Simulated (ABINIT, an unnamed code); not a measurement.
# Excitons of TePb (Fm-3m): kernels and approximations, part 2 of 3

Wanted: excitons and ε₂ of TePb (Fm-3m), with cost.

ABINIT 10.8.3 and the unnamed code; LDA and many-body steps on it, plane waves. Known limits of the many-body steps: not at the basis limit; model gap, bands may invert with spin-orbit coupling; mesh may overstate the screening; no spin-orbit coupling; coarse k mesh; bindings not settled in the k mesh.

So far. Step 5 (Excitons): The lowest state lies at 0.730 eV, 0.038 eV under the direct gap. Step 6 (Triplet (no exchange term)): The lowest triplet lies at 0.708 eV; without spin-orbit coupling triplets are dark, so no spectrum is read.

## (7) Beyond Tamm-Dancoff

Level of this step: Bethe-Salpeter equation on LDA with a scissors shift, plane waves, norm-conserving pseudopotentials (ABINIT).

Contents of run.abi:

```
acell 3*1.0 Angstrom
rprim 
  -0.000000000000 3.231000000000 3.231000000000
  3.231000000000 0.000000000000 3.231000000000
  3.231000000000 3.231000000000 0.000000000000
ntypat 2
znucl 52 82
natom 2
typat 1 2
xred 
  0.500000000000 0.500000000000 0.500000000000
  0.000000000000 0.000000000000 0.000000000000
pp_dirpath "pseudos"
pseudos "Te.upf, Pb.upf"
ecut 39
ngkpt 4 4 4
nshiftk 1
shiftk 0 0 0
kptopt 1
chksymbreak 0
istwfk *1
occopt 1
irdwfk 1
optdriver 99
bs_calctype 1
mbpt_sciss 0.114 eV
bs_loband 21
nband 26
bs_exchange_term 1
bs_coulomb_term 11
bs_coupling 1
bs_algorithm 1
bs_freq_mesh 0 5 0.05 eV
zcut 0.15 eV
ecuteps 3.6
ecutwfn 19.5
inclvkb 2
irdscr 1
indata_prefix "in"
outdata_prefix "out"
tmpdata_prefix "tmp"
```

On the command line:

```sh
$ OMP_NUM_THREADS=1 mpirun -n 4 abinit run.abi > log
```

Numbers of over 12 decimals in the logs are rounded to 6 here.

Output:

```text
.Version 10.8.3 of ABINIT. v10.8.2 released Aug 2026.

 Symmetries : space group Fm -3 m (#225); Bravais cF (face-center cubic)
[... echo of the input left out ...]
== DATASET  1 ==================================================================
-   mpi_nproc: 4, omp_nthreads: 1 (-1 if OMP is not activated)

--- !DatasetInfo
iteration_state: {dtset: 1, }
dimensions: {natom: 2, nkpt: 8, mband: 26, nsppol: 1, nspinor: 1, nspden: 1, mpw: 1893, }
cutoff_energies: {ecut:  19.5, pawecutdg:  -1.0, }
electrons: {nelect:   4.60000000E+01, charge:   0.00000000E+00, occopt:   1.00000000E+00, tsmear:   1.00000000E-02, }

 Exciton: Calculation of dielectric properties by solving the Bethe-Salpeter equation
 in frequency domain and reciprocal space on a transitions basis set.
 Based on a program developed by L. Reining, V. Olevano, F. Sottile,
 S. Albrecht, and G. Onida. Incorporated in ABINIT by M. Giantomassi.

.Using double precision arithmetic ; gwpc =  8

[... cell and pseudopotentials left out ...]
--------------------------------------------------------------------------------

 ==== K-mesh for the wavefunctions ====
 Number of points in the irreducible wedge :     8
[... list of points left out ...]
 Together with 48 symmetry operations and time-reversal symmetry
 yields    64 points in the full Brillouin Zone.

 ==== Q-mesh for the screening function ====
 Number of points in the irreducible wedge :     8
[... list of points left out ...]
 Together with 48 symmetry operations and time-reversal symmetry
 yields    64 points in the full Brillouin Zone.

 vcoul_init : cutoff-mode = AUXILIARY_FUNCTION
 q-points for optical limit:   1
     1)      0.000010    0.000020    0.000030
 setmesh: FFT mesh size selected  =    25x   25x   25
[...]
q = (  0.000000  1.122084  0.000000) [r.l.u.]
 q = (  0.000000  0.000000  1.122084) [r.l.u.]
 q = (  0.000000  0.971753  0.971753) [r.l.u.]
 q = (  0.971753  0.000000  0.971753) [r.l.u.]
 q = (  0.971753  0.971753  0.000000) [r.l.u.]
 Number of electrons calculated from density =   45.8246; Expected =   46.0000
 average of density, n =  0.100661
 r_s =    1.3336
 omega_plasma =   30.6046 [eV]

. Writing resonant excitonic Hamiltonian on file out_BSR; file size=   0.00 [Gb].
. Writing coupling excitonic Hamiltonian on file out_BSC; file size=   0.00 [Gb].
. Direct diagonalization of the full excitonic Hamiltonian, Matrix size= 1152
. Using LAPACK sequential version to solve FHv = ev with H positive definite.
 First excitonic eigenvalue:    0.73 [eV].
 Last  excitonic eigenvalue:    9.96 [eV].

 GW  direct gap       0.77  0.00 [eV]
 EXC direct gap       0.73  0.00 [eV]
 EXC binding energy   0.04  0.00 [eV]

 Excitonic eigenvalues up to the GW energy gap [eV]
577 (  0.73  0.00)
578 (  0.73  0.00)
579 (  0.73  0.00)
580 (  0.74  0.00)

 Macroscopic dielectric function:
 omega [eV] <KS_RPA_nlf>  <GW_RPA_nlf>  <BSE>
   0.0000  45.0951   0.0000  41.8714   0.0000  44.1412  -0.0000
   0.0500  45.1563   0.4128  41.9176   0.3012  44.1971   0.3687
   0.1000  45.3410   0.8395  42.0572   0.6099  44.3659   0.7477
[...]
0.4000  49.3997   5.0361  45.1401   3.2336  48.1182   4.1310
   0.4500  50.5685   6.5227  46.1125   4.0039  49.2963   5.1912

 Writing KS-RPA macroscopic dielectric function without local fields to file: out_RPA_NLF_MDF
 Writing GW-RPA macroscopic dielectric function without local fields to file: out_GW_NLF_MDF
 Writing EXC Macroscopic dielectric function to file: out_EXC_MDF

== END DATASET(S) ==============================================================
================================================================================

 -outvars: echo values of variables after computation  --------
           etotal      0.0000000000E+00
            nband          26
             nkpt           8
          spgroup         225
 [... the other variables as echoed above ...]

 Calculation completed.
```

Numbers from this step:

```yaml
direct_gap_of_the_transition_levels: 0.7680 eV
transitions_in_the_window: 576
lowest_state: 0.73 eV
binding_of_the_lowest_state_below_the_direct_gap: 0.03800 eV
coulomb_term_of_one_mesh_cell: 0.05733 eV
```

The binding is 0.66 times the screened Coulomb term of one mesh cell (0.06 eV), so it is not shown settled.

The lowest state lies at 0.730 eV, 0.038 eV under the direct gap.

The ε₂ has structure finer than the step of the table below, so its rows give means over 0.5 eV, whole bins alone (the curve runs from 0 to 5 eV). Peaks (eV: height): BSE 1.30: 83.1, 2.05: 58.7; no electron-hole interaction 1.35: 76.9, 2.10: 61.4; Kohn-Sham, no shift 1.25: 77.4, 2.00: 61.1.

Mean over the three Cartesian directions of q; broadening 0.15 eV; transition window only. Limits: finite bands, cutoff and mesh; no spin-orbit coupling; exciton not shown settled in the k mesh. ε₂ against photon energy; means over each step:

```tsv
photon energy (eV)	BSE	no electron-hole interaction	Kohn-Sham, no shift
0.5	8.47	6.48	9.44
1.0	29.9	22.2	33.7
1.5	62.5	61.4	54.0
2.0	47.9	48.0	49.6
2.5	28.7	34.8	31.0
3.0	13.3	17.8	14.3
3.5	6.43	8.75	7.59
4.0	3.25	4.46	3.51
4.5	1.18	1.49	1.30
```

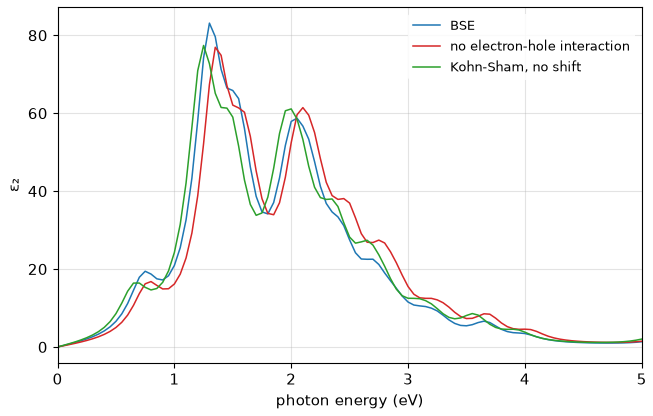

ε₂ against photon energy.

## (8) Dielectric constant by perturbation theory

This step: unnamed code; DFT, LDA, linear response to an electric field, plane waves, PAW.

The response to a uniform field gives ε∞, a yardstick for the screening that GW builds on its mesh.

Contents of input.yaml:

```yaml
crystal:
  lattice:
    - [0.0, 3.231, 3.231]
    - [3.231, 0.0, 3.231]
    - [3.231, 3.231, 0.0]
  atoms:
    - { symbol: Te, position: [0.5, 0.5, 0.5] }
    - { symbol: Pb, position: [0.0, 0.0, 0.0] }
kpoints:
  mp_grid: { grid: [6, 6, 6] }
hamiltonian:
  xc: lda
scf:
  occupations: { method: fixed }
dielectric: {}
```

On the command line:

```sh
$ dft run input.yaml --threads 4 --pin off --max-ram 5529MiB --backend cpu --events-out ev --progress --plain --runs-dir out
```

Output:

```text
Engine: dft, x86_64-unknown-linux-gnu
Pseudopotentials: kind: paw
Pseudopotential: Te, paw, valence charge 16, recommended cutoff 420 eV (normal), Te.paw
Pseudopotential: Pb, paw, valence charge 14, recommended cutoff 420 eV (normal), Pb.paw
Functional definition: SPW92
  exchange = slater_x
  correlation = pw_c
Crystal: 2 atoms, lattice volume = 67.459 Å³
[...]
site 0:
        -5.97656   -0.00000    0.00000
         0.00000   -5.97656   -0.00000
         0.00000   -0.00000   -5.97656
    site 1:
         5.97656    0.00000   -0.00000
        -0.00000    5.97656    0.00000
        -0.00000    0.00000    5.97656
  Z* charge neutrality: 2.030e-3 e pre-enforcement
  solved inside a basis spanned on kpoints, on 12×12×12 k-points, its susceptibility summed on 14×14×14: ε∞ is read to err by 1.5e-1, Z* by 3.4e-2 e (field_mesh: kpoints solves on kpoints); Z* is corrected for what the basis lacks
[key lines of the parts left out:]
SCF converged after 8 iterations
Free energy (F): -18430.256212 eV
Fermi energy:    8.340618 eV
```

Wall time 21 s (4 threads); peak memory 0.96 GiB; 79 s of CPU time.

The field response gives a mean ε∞ of 30.69, which the model screening below takes as its input.

## (9) Model screening

This step: ABINIT 10.8.3; Bethe-Salpeter equation on LDA with a scissors shift, plane waves, norm-conserving pseudopotentials.

Changes to run.abi since step 7:

```diff
@@ -27,8 +27,8 @@
 bs_loband 21
-nband 26
+nband 27
 bs_exchange_term 1
-bs_coulomb_term 11
-bs_coupling 1
-bs_algorithm 1
-bs_freq_mesh 0 5 0.05 eV
+bs_coulomb_term 21
+bs_coupling 0
+bs_algorithm 2
+bs_freq_mesh 0 7 0.05 eV
 zcut 0.15 eV
@@ -37,3 +37,6 @@
 inclvkb 2
-irdscr 1
+mdf_epsinf 30.69
+irdden 1
+bs_haydock_niter 300
+bs_haydock_tol -0.02 0
 indata_prefix "in"
```

On the command line:

```sh
$ OMP_NUM_THREADS=1 mpirun -n 4 abinit run.abi > log
```

Output:

```text
.Version 10.8.3 of ABINIT. v10.8.2 released Aug 2026.

 Symmetries : space group Fm -3 m (#225); Bravais cF (face-center cubic)
[... echo of the input left out ...]
== DATASET  1 ==================================================================
-   mpi_nproc: 4, omp_nthreads: 1 (-1 if OMP is not activated)

--- !DatasetInfo
iteration_state: {dtset: 1, }
dimensions: {natom: 2, nkpt: 8, mband: 27, nsppol: 1, nspinor: 1, nspden: 1, mpw: 1893, }
cutoff_energies: {ecut:  19.5, pawecutdg:  -1.0, }
[...]
0.0500  45.5825   0.4129  42.3371   0.3014  44.9450   0.3754
   0.1000  45.7673   0.8397  42.4768   0.6101  45.1162   0.7617
[...]
0.4000  49.8272   5.0371  45.5609   3.2346  48.9171   4.2723
   0.4500  50.9964   6.5238  46.5336   4.0050  50.0971   5.4009

== END DATASET(S) ==============================================================
================================================================================

 -outvars: echo values of variables after computation  --------
           etotal      0.0000000000E+00
            nband          27
             nkpt           8
          spgroup         225
 [... the other variables as echoed above ...]

 Calculation completed.
```

Numbers from this step:

```
direct gap of the transition levels : 0.7680 eV
transitions in the window           : 768
Coulomb term of one mesh cell       : 0.08182 eV
```

The ε₂ has structure finer than the step of the table below, so its rows give means over 0.25 eV, whole bins alone (the curve runs from 0 to 6.95 eV). Peaks (eV: height): BSE 1.300: 81.6, 2.000: 57.8; no electron-hole interaction 1.350: 76.9, 2.100: 61.4; Kohn-Sham, no shift 1.250: 77.4, 2.000: 61.1.

Mean over the three Cartesian directions of q; broadening 0.15 eV; transition window only. Limits: finite bands, cutoff and mesh; no spin-orbit coupling; exciton not shown settled in the k mesh. ε₂ against photon energy; means over each step:

```tsv
photon energy (eV)	BSE	no electron-hole interaction	Kohn-Sham, no shift
0.25	2.23	1.74	2.53
0.50	7.60	5.45	9.19
0.75	16.8	14.5	15.5
1.00	24.3	17.9	27.4
1.25	67.7	52.5	67.6
1.50	61.3	64.9	55.1
1.75	37.8	41.6	38.6
2.00	53.5	50.6	56.9
2.25	42.2	48.9	40.6
2.50	29.7	35.0	30.1
2.75	22.2	26.4	22.9
3.00	13.5	16.5	13.2
3.25	9.61	11.7	9.81
3.50	6.67	7.97	7.88
3.75	6.10	7.10	5.48
4.00	3.82	4.47	3.70
4.25	1.89	2.49	1.81
4.50	1.24	1.44	1.28
4.75	1.14	1.23	1.29
5.00	1.63	1.60	2.22
5.25	3.55	3.62	4.44
5.50	3.33	4.05	3.34
5.75	2.49	2.54	2.09
6.00	2.81	2.43	3.52
6.25	4.79	4.89	4.72
6.50	3.12	3.53	3.23
6.75	2.93	3.28	2.99
```

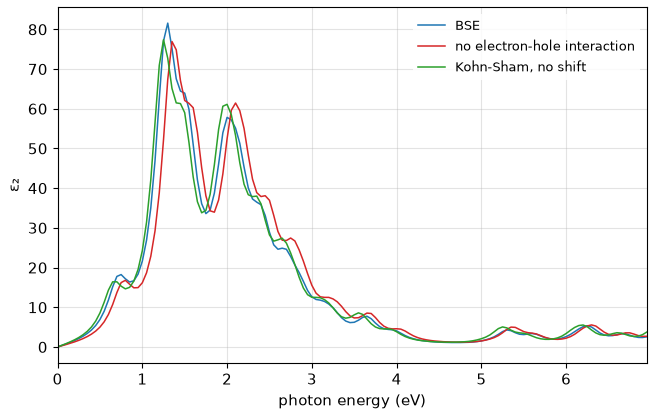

ε₂, plotted against photon energy.

## (10) Empty states on the mesh, 4×4×4 mesh, 37 bands

This step: DFT, LDA, plane waves, norm-conserving pseudopotentials.

Contents of run.abi:

```
acell 3*1.0 Angstrom
rprim 
  -0.000000000000 3.231000000000 3.231000000000
  3.231000000000 0.000000000000 3.231000000000
  3.231000000000 3.231000000000 0.000000000000
ntypat 2
znucl 52 82
natom 2
typat 1 2
xred 
  0.500000000000 0.500000000000 0.500000000000
  0.000000000000 0.000000000000 0.000000000000
pp_dirpath "pseudos"
pseudos "Te.upf, Pb.upf"
ecut 39
ngkpt 4 4 4
nshiftk 1
shiftk 0.11 0.21 0.31
kptopt 3
chksymbreak 0
iscf -2
irdden 1
istwfk *1
nband 37
nbdbuf 4
tolwfr 1e-09
nstep 60
prtvol 0
indata_prefix "in"
outdata_prefix "out"
tmpdata_prefix "tmp"
```

Output:

```text
.Version 10.8.3 of ABINIT. v10.8.2 released Aug 2026.

 Symmetries : space group Fm -3 m (#225); Bravais cF (face-center cubic)
[... echo of the input left out ...]
== DATASET  1 ==================================================================
-   mpi_nproc: 4, omp_nthreads: 1 (-1 if OMP is not activated)

--- !DatasetInfo
iteration_state: {dtset: 1, }
dimensions: {natom: 2, nkpt: 64, mband: 37, nsppol: 1, nspinor: 1, nspden: 1, mpw: 5321, }
cutoff_energies: {ecut:  39.0, pawecutdg:  -1.0, }
[...]
-0.35850   -0.35849   -0.19057    0.03591    0.20067    0.20266    0.20870    0.38146
   0.39405    0.39881    0.45972    0.47086    0.47368    0.53458    0.53593    0.55501
   0.56740    0.90862    0.92300    0.92411    0.94888
 prteigrs : prtvol=0 or 1, do not print more k-points.

== END DATASET(S) ==============================================================
================================================================================

 -outvars: echo values of variables after computation  --------
            nband          37
             nkpt          64
          spgroup         225
 [... the other variables as echoed above ...]

 Calculation completed.
```

This step gave:

```
gap                                                           : 1.029 eV
k of the valence top                                          : -0.4725, -0.4475, -0.4225
k of the conduction bottom                                    : -0.4725, -0.4475, -0.4225
least direct gap                                              : 1.029 eV
k points computed                                             : 64
lowest point of the top converged band, above the valence top : 8.793 eV
```

On this mesh the gap is 1.029 eV.

## (11) Shifted k mesh (4×4×4)

This step: Bethe-Salpeter equation on LDA with a scissors shift, plane waves, norm-conserving pseudopotentials.

Changes to run.abi since step 10:

```diff
@@ -20,10 +20,23 @@
 chksymbreak 0
-iscf -2
+istwfk *1
+occopt 1
+irdwfk 1
+optdriver 99
+bs_calctype 1
+mbpt_sciss 0.114 eV
+bs_loband 21
+nband 27
+bs_exchange_term 1
+bs_coulomb_term 21
+bs_coupling 0
+bs_algorithm 2
+bs_freq_mesh 0 7 0.05 eV
+zcut 0.15 eV
+ecuteps 3
+ecutwfn 19.5
+inclvkb 2
+mdf_epsinf 30.69
 irdden 1
-istwfk *1
-nband 37
-nbdbuf 4
-tolwfr 1e-09
-nstep 60
-prtvol 0
+bs_haydock_niter 300
+bs_haydock_tol -0.02 0
 indata_prefix "in"
```

Output:

```text
.Version 10.8.3 of ABINIT. v10.8.2 released Aug 2026.

 Symmetries : space group Fm -3 m (#225); Bravais cF (face-center cubic)
[... echo of the input left out ...]
== DATASET  1 ==================================================================
-   mpi_nproc: 4, omp_nthreads: 1 (-1 if OMP is not activated)

--- !DatasetInfo
iteration_state: {dtset: 1, }
dimensions: {natom: 2, nkpt: 64, mband: 27, nsppol: 1, nspinor: 1, nspden: 1, mpw: 1888, }
cutoff_energies: {ecut:  19.5, pawecutdg:  -1.0, }
[...]
0.0500  32.7832   0.1578  30.9333   0.1279  32.7405   0.1547
   0.1000  32.8591   0.3176  30.9953   0.2572  32.8151   0.3112
[...]
0.4000  34.4789   1.4604  32.3047   1.1542  34.4020   1.4193
   0.4500  34.9762   1.7149  32.7019   1.3443  34.8874   1.6617

== END DATASET(S) ==============================================================
================================================================================

 -outvars: echo values of variables after computation  --------
           etotal      0.0000000000E+00
            nband          27
             nkpt          64
          spgroup         225
 [... the other variables as echoed above ...]

 Calculation completed.
```

Numbers from this step:

```yaml
direct_gap_of_the_transition_levels: 1.143 eV
transitions_in_the_window: 768
coulomb_term_of_one_mesh_cell: 0.08182 eV
```

Mean over the three Cartesian directions of q; broadening 0.15 eV; transition window only. Limits: finite bands, cutoff and mesh; no spin-orbit coupling; exciton not shown settled in the k mesh. ε₂ against photon energy; read off at these points:

```tsv
photon energy (eV)	BSE	no electron-hole interaction	Kohn-Sham, no shift
0.00	0	0	0
0.50	1.91	1.53	1.97
1.00	11.4	7.70	12.7
1.50	37.4	25.9	38.7
1.75	86.1	62.3	83.0
1.80	87.5	74.0	81.2
1.90	73.6	82.4	67.8
2.00	56.7	70.0	52.9
2.50	22.2	31.4	22.5
3.00	14.2	17.9	13.7
3.50	6.40	8.35	6.61
4.00	3.89	4.73	3.94
4.50	2.37	2.70	2.62
5.00	1.98	2.26	2.10
5.50	2.52	2.66	2.60
6.00	3.82	3.59	4.63
6.50	3.91	4.21	4.04
```

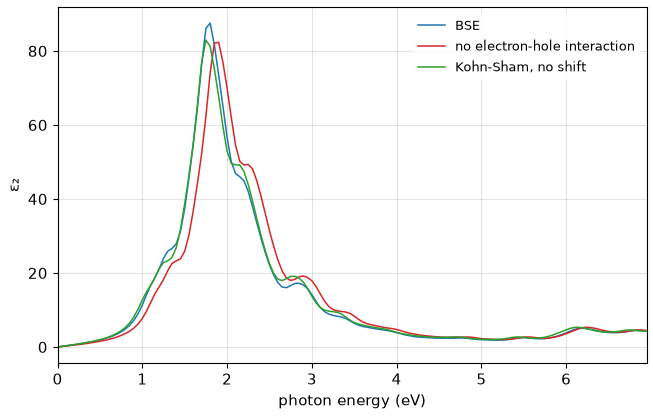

ε₂ against photon energy.

## (12) Empty states on the mesh, 6×6×6 mesh, 37 bands

This step: DFT, LDA, plane waves, norm-conserving pseudopotentials.

Contents of run.abi:

```
acell 3*1.0 Angstrom
rprim 
  -0.000000000000 3.231000000000 3.231000000000
  3.231000000000 0.000000000000 3.231000000000
  3.231000000000 3.231000000000 0.000000000000
ntypat 2
znucl 52 82
natom 2
typat 1 2
xred 
  0.500000000000 0.500000000000 0.500000000000
  0.000000000000 0.000000000000 0.000000000000
pp_dirpath "pseudos"
pseudos "Te.upf, Pb.upf"
ecut 39
ngkpt 6 6 6
nshiftk 1
shiftk 0.11 0.21 0.31
kptopt 3
chksymbreak 0
iscf -2
irdden 1
istwfk *1
nband 37
nbdbuf 4
tolwfr 1e-09
nstep 60
prtvol 0
indata_prefix "in"
outdata_prefix "out"
tmpdata_prefix "tmp"
```

Output:

```text
.Version 10.8.3 of ABINIT. v10.8.2 released Aug 2026.

 Symmetries : space group Fm -3 m (#225); Bravais cF (face-center cubic)
[... echo of the input left out ...]
== DATASET  1 ==================================================================
-   mpi_nproc: 4, omp_nthreads: 1 (-1 if OMP is not activated)

--- !DatasetInfo
iteration_state: {dtset: 1, }
dimensions: {natom: 2, nkpt: 216, mband: 37, nsppol: 1, nspinor: 1, nspden: 1, mpw: 5317, }
cutoff_energies: {ecut:  39.0, pawecutdg:  -1.0, }
[...]
-0.35851   -0.35851   -0.19134    0.03839    0.20190    0.20278    0.20553    0.39056
   0.39669    0.39889    0.46334    0.46875    0.47007    0.52739    0.53201    0.55255
   0.55810    0.92043    0.92691    0.92764    0.95759
 prteigrs : prtvol=0 or 1, do not print more k-points.

== END DATASET(S) ==============================================================
================================================================================

 -outvars: echo values of variables after computation  --------
            nband          37
             nkpt         216
          spgroup         225
 [... the other variables as echoed above ...]

 Calculation completed.
```

This step gave:

```yaml
gap: 0.8615 eV
k_of_the_valence_top: -0.4817, -0.465, -0.4483
k_of_the_conduction_bottom: -0.4817, -0.465, -0.4483
least_direct_gap: 0.8615 eV
k_points_computed: 216
lowest_point_of_the_top_converged_band_above_the_valence_top: 8.458 eV
```

On this mesh the gap is 0.862 eV.

[end of part 2 of 3]

[Paths, hosts, dates, memory and timing lines, banners, echoed tables and standing remarks are left out of the program output.]

[Logs are printed without paths, hosts, clocks, repeated set-up lines and the standing remarks that a program may print on its own settings, such as how far it seeks lower states.]

[Runs of the session that timed out or met a known fault of the program may be left out.]

[Hosts, paths, dates, database ids (printed as entryN), source tags and the programs' standing remarks are cut or masked in the printed files.]

[G0W0 gaps are taken among the corrected bands and points alone; a level outside them can change the order at an edge.]

[Where the unnamed code stands beside ABINIT at settings called matched, ABINIT's density can come from a denser mesh and the files from another edition; pairs whose starting gaps differed by over 0.03 eV were left out, so agreement reads better than it is.]
